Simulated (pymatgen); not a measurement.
# X-ray and neutron powder patterns of In₂S₃

In₂S₃ (space group Imm2, No. 44), with a = 3.969 Å, b = 12.086 Å and c = 5.585 Å (computed by DFT). The two patterns below are simulations from the same structure, for Cu Kα radiation (1.5418 Å) and neutrons of 1.5402 Å (without magnetic scattering). The axis d doesn’t depend on the wavelength, so lines of the same planes stand at the same place.

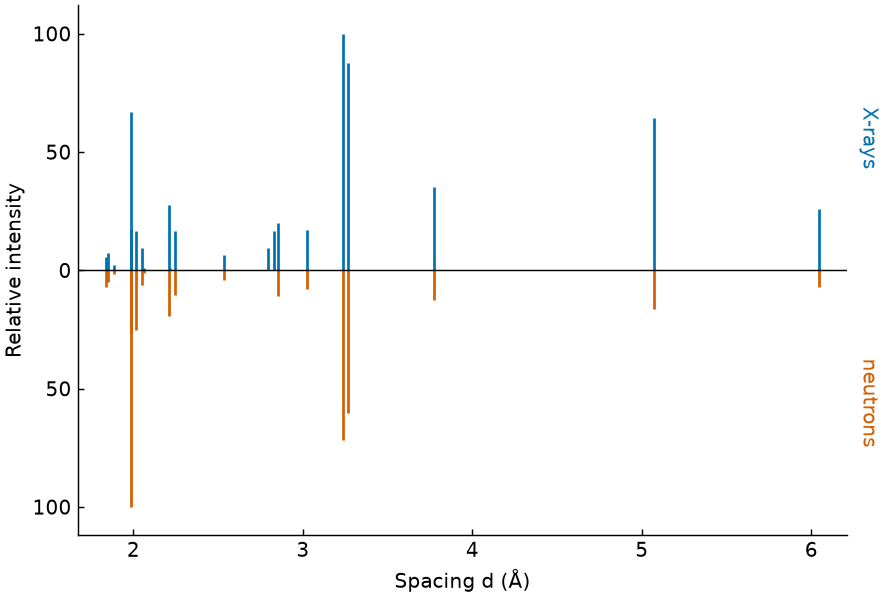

In the range that both cover, (101) (d = 3.235 Å) is the strongest line with X-rays and (132) (d = 1.987 Å) with neutrons. (132) goes from 67 % with X-rays to 100 % with neutrons. (011) goes from 64 % with X-rays to 16 % with neutrons. X-rays scatter from electrons, so In with 49 of them outweighs S with 16, and the atoms' scattering falls off towards small d. Neutrons scatter from nuclei, without such a fall-off, and with scattering lengths that have nothing to do with the number of electrons: 4.1 fm for In and 2.8 fm for S. The X-ray pattern was computed with B factors of 1.1 to 1.3 Å², the neutron pattern with the atoms at rest. Both patterns are scaled to their strongest line in the range shown; lines under about 0.5 % are missing. The run says nothing on whether this crystal structure is the stable one.

Measured cost of the runs behind these results (pymatgen, In2S3), all on 1 thread of Arm Neoverse V1, shared host:

| run | wall time |
| --- | --- |
| X-ray powder pattern | 1.4 s |
| neutron powder pattern | 1.4 s |
